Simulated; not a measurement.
Molecular dynamics, with input and output: C2H6BiCl (part 1 of 2)

System: C2H6BiCl.
Method: RKS BLYP-d3bjatm/def2-SVP.

The geometry comes from this level: PBE0-D4/def2-TZVP. Figures and captions count atoms from 1; the log counts them from 0 in places.

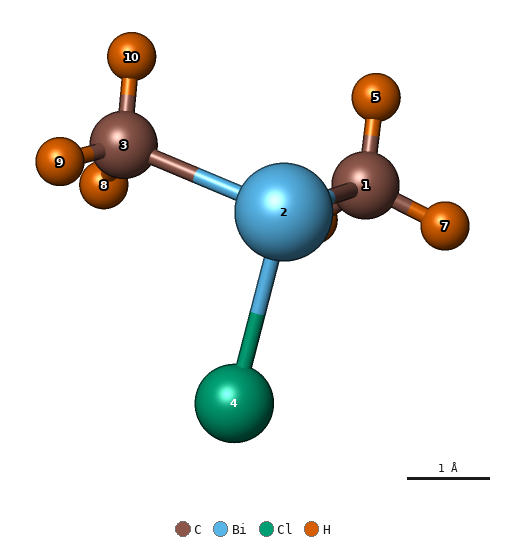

The structure as given in the input (ball-and-stick view, seen at a tilt; atoms are numbered from 1 in the order of the input). Sticks mark near contacts. Bond lengths as drawn: Bi–C 2.24 Å, Bi–Cl 2.46 Å and C–H 1.09 Å.

Input file:
```yaml
crystal:
  periodic: [false, false, false]
  atoms:
    - {symbol: C, position_ang: [-0.708094, 1.315199, -0.684720]}
    - {symbol: Bi, position_ang: [0.362938, -0.584285, -1.205506]}
    - {symbol: C, position_ang: [1.088561, -0.875067, 0.895734]}
    - {symbol: Cl, position_ang: [-1.633110, -1.992103, -0.887159]}
    - {symbol: H, position_ang: [0.028515, 2.093735, -0.477563]}
    - {symbol: H, position_ang: [-1.317330, 1.130306, 0.198632]}
    - {symbol: H, position_ang: [-1.339976, 1.616123, -1.519126]}
    - {symbol: H, position_ang: [0.238417, -0.764346, 1.567046]}
    - {symbol: H, position_ang: [1.518262, -1.870671, 0.996745]}
    - {symbol: H, position_ang: [1.844917, -0.120191, 1.118719]}
basis:
  gaussian: {orbitals: def2-SVP}
hamiltonian: {xc: {name: BLYP}, dispersion: d3bjatm}
md: {timestep: 0.5 fs, n_steps: 20, ensemble: nvt_nose_hoover, temperature: 300, initial_velocities: maxwell_boltzmann, seed: 33}
```

Command:
```bash
dft run in.yaml --threads 4 --pin off --events-out ev --progress --plain --max-ram 10444MiB
```

Log:
```
Functional definition: BLYP
  name "BLYP"
  cite "Becke, Phys. Rev. A 38, 3098 (1988) doi:10.1103/PhysRevA.38.3098"
  cite "Lee, Yang & Parr, Phys. Rev. B 37, 785 (1988) doi:10.1103/PhysRevB.37.785"
  parameter beta = 0.0042
  parameter a = 0.04918
  parameter b = 0.132
  parameter c = 0.2533
  parameter d = 0.349
  exchange = b88_x(beta = beta)
  correlation = lyp_c(a = a, b = b, c = c, d = d)
1135 factors; their error is unknown
mean field evaluation 1: about -20509.4394 eV, gradient 8.3e1 eV
mean field evaluation 2: about -20463.5953 eV, gradient 1.3e2 eV
mean field evaluation 4: about -20527.5520 eV, gradient 8.6e0 eV
mean field evaluation 8: about -20527.7960 eV, gradient 1.7e-1 eV
mean field evaluation 16: about -20527.7442 eV, gradient 6.4e-4 eV
mean field -20527.74417740 eV, -754.3806843146 hartree, gradient 2.1e-5 eV, S^2 0.000000; 0 other end points of the search recorded, 0 dependent functions left out
the calculation of the forces begins
reference -20527.74449894 eV, -754.3806961310 hartree; 29, 29 occupied and 73, 73 virtual orbitals, 1135 factors
md step     0: t =     0.00 fs  T =   300.0 K  F+E_penalty+E_count = -20528.29993922 eV  E_kin = 0.310224 eV  conserved = -20527.98971523 eV  (29 SCF iters)
these checks for a lower state are left out or cut short: starts, cluster_reference, orbital_swaps, neighbouring_geometries, increment
1135 factors; their error is unknown
mean field -20527.75497312 eV, -754.3810810500 hartree, gradient 8.0e-6 eV, S^2 0.000000; 0 other end points of the search recorded, 0 dependent functions left out
[... from here on the field's lines of each further geometry are left out, up to the last ...]
md step     1: t =     0.50 fs  T =   310.1 K  F+E_penalty+E_count = -20528.31052292 eV  E_kin = 0.320619 eV  conserved = -20527.98990400 eV  (32 SCF iters)
md step     2: t =     1.00 fs  T =   311.4 K  F+E_penalty+E_count = -20528.31191186 eV  E_kin = 0.321992 eV  conserved = -20527.98991953 eV  (32 SCF iters)
md step     3: t =     1.50 fs  T =   303.6 K  F+E_penalty+E_count = -20528.30369932 eV  E_kin = 0.313909 eV  conserved = -20527.98978853 eV  (32 SCF iters)
md step     4: t =     2.00 fs  T =   288.4 K  F+E_penalty+E_count = -20528.28783739 eV  E_kin = 0.298274 eV  conserved = -20527.98956058 eV  (32 SCF iters)
md step     5: t =     2.50 fs  T =   269.4 K  F+E_penalty+E_count = -20528.26787341 eV  E_kin = 0.278578 eV  conserved = -20527.98929175 eV  (32 SCF iters)
md step     6: t =     3.00 fs  T =   250.5 K  F+E_penalty+E_count = -20528.24805268 eV  E_kin = 0.259013 eV  conserved = -20527.98903678 eV  (32 SCF iters)
md step     7: t =     3.50 fs  T =   235.5 K  F+E_penalty+E_count = -20528.23242108 eV  E_kin = 0.243575 eV  conserved = -20527.98884621 eV  (32 SCF iters)
md step     8: t =     4.00 fs  T =   227.5 K  F+E_penalty+E_count = -20528.22399990 eV  E_kin = 0.235244 eV  conserved = -20527.98876177 eV  (32 SCF iters)
md step     9: t =     4.50 fs  T =   227.6 K  F+E_penalty+E_count = -20528.22411448 eV  E_kin = 0.235318 eV  conserved = -20527.98880992 eV  (31 SCF iters)
md step    10: t =     5.00 fs  T =   235.0 K  F+E_penalty+E_count = -20528.23198585 eV  E_kin = 0.243017 eV  conserved = -20527.98899338 eV  (31 SCF iters)
md step    11: t =     5.50 fs  T =   247.1 K  F+E_penalty+E_count = -20528.24471973 eV  E_kin = 0.255477 eV  conserved = -20527.98928183 eV  (31 SCF iters)
md step    12: t =     6.00 fs  T =   259.4 K  F+E_penalty+E_count = -20528.25782649 eV  E_kin = 0.268276 eV  conserved = -20527.98960667 eV  (32 SCF iters)
md step    13: t =     6.50 fs  T =   267.4 K  F+E_penalty+E_count = -20528.26633520 eV  E_kin = 0.276544 eV  conserved = -20527.98986707 eV  (32 SCF iters)
md step    14: t =     7.00 fs  T =   267.4 K  F+E_penalty+E_count = -20528.26637772 eV  E_kin = 0.276519 eV  conserved = -20527.98995616 eV  (31 SCF iters)
md step    15: t =     7.50 fs  T =   258.3 K  F+E_penalty+E_count = -20528.25680442 eV  E_kin = 0.267113 eV  conserved = -20527.98981133 eV  (31 SCF iters)
md step    16: t =     8.00 fs  T =   242.5 K  F+E_penalty+E_count = -20528.24007215 eV  E_kin = 0.250750 eV  conserved = -20527.98946550 eV  (31 SCF iters)
md step    17: t =     8.50 fs  T =   225.1 K  F+E_penalty+E_count = -20528.22166223 eV  E_kin = 0.232772 eV  conserved = -20527.98905812 eV  (31 SCF iters)
md step    18: t =     9.00 fs  T =   212.1 K  F+E_penalty+E_count = -20528.20792895 eV  E_kin = 0.219351 eV  conserved = -20527.98877125 eV  (29 SCF iters)
md step    19: t =     9.50 fs  T =   207.8 K  F+E_penalty+E_count = -20528.20335164 eV  E_kin = 0.214850 eV  conserved = -20527.98872211 eV  (30 SCF iters)
the calculation of the forces begins
reference -20527.66004111 eV, -754.3775923630 hartree; 29, 29 occupied and 73, 73 virtual orbitals, 1135 factors
1135 factors; their error is unknown
mean field evaluation 192: about -20527.6597 eV, gradient 4.8e-2 eV
mean field -20527.65971547 eV, -754.3775803960 hartree, gradient 2.3e-5 eV, S^2 0.000000; 1 other end points of the search recorded, 0 dependent functions left out
the calculation of the forces begins
reference -20527.66004111 eV, -754.3775923630 hartree; 29, 29 occupied and 73, 73 virtual orbitals, 1135 factors
md step    20: t =    10.00 fs  T =   212.9 K  F+E_penalty+E_count = -20528.20875693 eV  E_kin = 0.220111 eV  conserved = -20527.98889792 eV  (28 SCF iters)
```

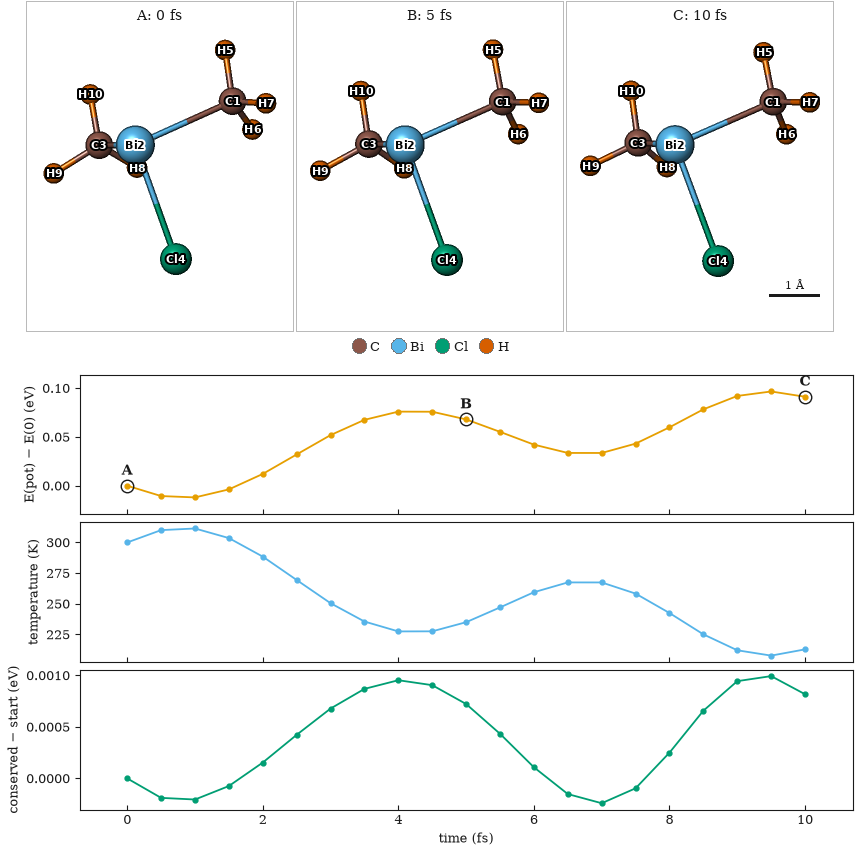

Frames of the molecular dynamics (ball-and-stick, seen at a tilt) above the curves, on which the letters mark them. The trajectory kept here has 21 frames over 10 fs. The temperature starts at 300 K, ranges from 208 to 311 K and averages 240 K over the second half. The potential energy ends 0.091 eV above its first value. The conserved quantity stays within 0.0012 eV. After an unweighted best fit of the last frame on the first, the root-mean-square displacement is 0.11 Å, and H8 has moved furthest (0.21 Å).

```
Total energy: -20528.20908257 eV, -754.3977692647 hartree
Atom 0 at    -0.734740     1.309999    -0.715024 Å, force     0.120969    -0.042489     0.024078 eV/Å
Atom 1 at     0.369522    -0.582798    -1.201744 Å, force     0.195580    -0.551253    -0.929752 eV/Å
Atom 2 at     1.142318    -0.843220     0.917124 Å, force     0.862342     0.187793    -0.904237 eV/Å
Atom 3 at    -1.691099    -2.007018    -0.905028 Å, force    -0.128067    -0.117948     0.028034 eV/Å
Atom 4 at     0.023050     2.039632    -0.442785 Å, force     0.333548     0.611028     0.178808 eV/Å
Atom 5 at    -1.275861     0.972857     0.156463 Å, force    -0.637691     0.111083     0.697206 eV/Å
Atom 6 at    -1.401495     1.673483    -1.494530 Å, force    -0.263028     0.108541    -0.417505 eV/Å
Atom 7 at     0.433593    -0.865033     1.709218 Å, force    -1.201999     0.024740     0.929394 eV/Å
Atom 8 at     1.666478    -1.788554     0.841367 Å, force     0.402691    -0.700921     0.227994 eV/Å
Atom 9 at     1.878334    -0.048670     1.069507 Å, force     0.315656     0.369427     0.165979 eV/Å
Dipole moment:     0.571332     0.416025    -0.044382 e Å
```

Trajectory as extended XYZ (Å, eV, eV/Å), 21 frames, from step=0 to step=20:
```
10
Properties=species:S:1:pos:R:3:forces:R:3 step=0 time_fs=0.0 energy=-20528.29994 temperature=300.0
C    -0.7081    1.3152   -0.6847   -0.0977   0.2660   0.0832
Bi    0.3629   -0.5843   -1.2055    0.8331  -0.1485  -1.1532
C     1.0886   -0.8751    0.8957    0.1164   0.0050   0.2715
Cl   -1.6331   -1.9921   -0.8872   -0.7288  -0.5223   0.1048
H     0.0285    2.0937   -0.4776    0.3527   0.4104   0.1096
H    -1.3173    1.1303    0.1986   -0.3232  -0.0812   0.4369
H    -1.3400    1.6161   -1.5191   -0.3348   0.1677  -0.4141
H     0.2384   -0.7643    1.5670   -0.4212   0.0394   0.3506
H     1.5183   -1.8707    0.9967    0.2188  -0.5081   0.0737
H     1.8449   -0.1202    1.1187    0.3846   0.3715   0.1370
10
Properties=species:S:1:pos:R:3:forces:R:3 step=1 time_fs=0.5 energy=-20528.31052 temperature=310.1
C    -0.7089    1.3139   -0.6872   -0.1057   0.3108   0.2508
Bi    0.3632   -0.5842   -1.2052    0.8020  -0.1795  -1.1690
C     1.0914   -0.8732    0.8949   -0.2179  -0.0406   0.5847
Cl   -1.6357   -1.9926   -0.8881   -0.7012  -0.5034   0.1005
H     0.0334    2.0914   -0.4760    0.2433   0.3229   0.0944
H    -1.3157    1.1155    0.2014   -0.2299  -0.0126   0.2833
H    -1.3431    1.6192   -1.5189   -0.3242   0.1619  -0.3901
H     0.2367   -0.7667    1.5866   -0.0165  -0.0276   0.0120
H     1.5276   -1.8712    0.9839    0.1684  -0.3865   0.0939
H     1.8460   -0.1151    1.1149    0.3818   0.3546   0.1393
10
Properties=species:S:1:pos:R:3:forces:R:3 step=2 time_fs=1.0 energy=-20528.31191 temperature=311.4
C    -0.7098    1.3126   -0.6897   -0.1311   0.3763   0.4114
Bi    0.3635   -0.5841   -1.2049    0.7707  -0.2102  -1.1834
C     1.0942   -0.8713    0.8941   -0.4676  -0.0975   0.8842
Cl   -1.6383   -1.9931   -0.8890   -0.6729  -0.4842   0.0962
H     0.0389    2.0899   -0.4742    0.1133   0.2164   0.0723
H    -1.3147    1.1006    0.2049   -0.1246   0.0654   0.1083
H    -1.3470    1.6226   -1.5197   -0.2873   0.1440  -0.3310
H     0.2350   -0.7691    1.6062    0.3496  -0.0844  -0.3071
H     1.5373   -1.8726    0.9714    0.1026  -0.2318   0.1151
H     1.8481   -0.1092    1.1113    0.3473   0.3060   0.1339
10
Properties=species:S:1:pos:R:3:forces:R:3 step=3 time_fs=1.5 energy=-20528.30370 temperature=303.6
C    -0.7106    1.3114   -0.6920   -0.1700   0.4543   0.5512
Bi    0.3637   -0.5840   -1.2046    0.7394  -0.2403  -1.1959
C     1.0968   -0.8695    0.8935   -0.6203  -0.1562   1.1473
Cl   -1.6409   -1.9937   -0.8900   -0.6441  -0.4648   0.0918
H     0.0446    2.0889   -0.4722   -0.0263   0.1019   0.0459
H    -1.3139    1.0859    0.2086   -0.0188   0.1486  -0.0712
H    -1.3517    1.6263   -1.5212   -0.2273   0.1151  -0.2428
H     0.2341   -0.7717    1.6250    0.6544  -0.1287  -0.5859
H     1.5472   -1.8745    0.9591    0.0278  -0.0590   0.1382
H     1.8509   -0.1025    1.1081    0.2851   0.2290   0.1215
10
Properties=species:S:1:pos:R:3:forces:R:3 step=4 time_fs=2.0 energy=-20528.28784 temperature=288.4
C    -0.7115    1.3102   -0.6943   -0.2177   0.5367   0.6609
Bi    0.3640   -0.5839   -1.2043    0.7083  -0.2697  -1.2061
C     1.0994   -0.8677    0.8932   -0.6795  -0.2084   1.3602
Cl   -1.6436   -1.9943   -0.8909   -0.6148  -0.4450   0.0875
H     0.0503    2.0881   -0.4702   -0.1646  -0.0100   0.0178
H    -1.3132    1.0716    0.2122    0.0779   0.2322  -0.2402
H    -1.3568    1.6304   -1.5233   -0.1499   0.0774  -0.1340
H     0.2347   -0.7747    1.6424    0.8877  -0.1601  -0.8129
H     1.5572   -1.8766    0.9471   -0.0491   0.1168   0.1633
H     1.8544   -0.0953    1.1052    0.2018   0.1302   0.1034
10
Properties=species:S:1:pos:R:3:forces:R:3 step=5 time_fs=2.5 energy=-20528.26787 temperature=269.4
C    -0.7125    1.3092   -0.6964   -0.2689   0.6157   0.7358
Bi    0.3643   -0.5838   -1.2041    0.6777  -0.2981  -1.2134
C     1.1018   -0.8659    0.8931   -0.6577  -0.2479   1.5159
Cl   -1.6464   -1.9949   -0.8918   -0.5853  -0.4251   0.0833
H     0.0556    2.0874   -0.4680   -0.2920  -0.1106  -0.0093
H    -1.3123    1.0578    0.2151    0.1579   0.3117  -0.3866
H    -1.3623    1.6346   -1.5257   -0.0623   0.0340  -0.0146
H     0.2375   -0.7780    1.6579    1.0473  -0.1796  -0.9829
H     1.5671   -1.8784    0.9355   -0.1222   0.2817   0.1902
H     1.8585   -0.0878    1.1025    0.1056   0.0183   0.0816
```

Run time: the run behind this (10 atoms in its input) took 26 s of wall time on 4 threads of Arm Neoverse V1. The host was shared with other jobs. The program was a development build.
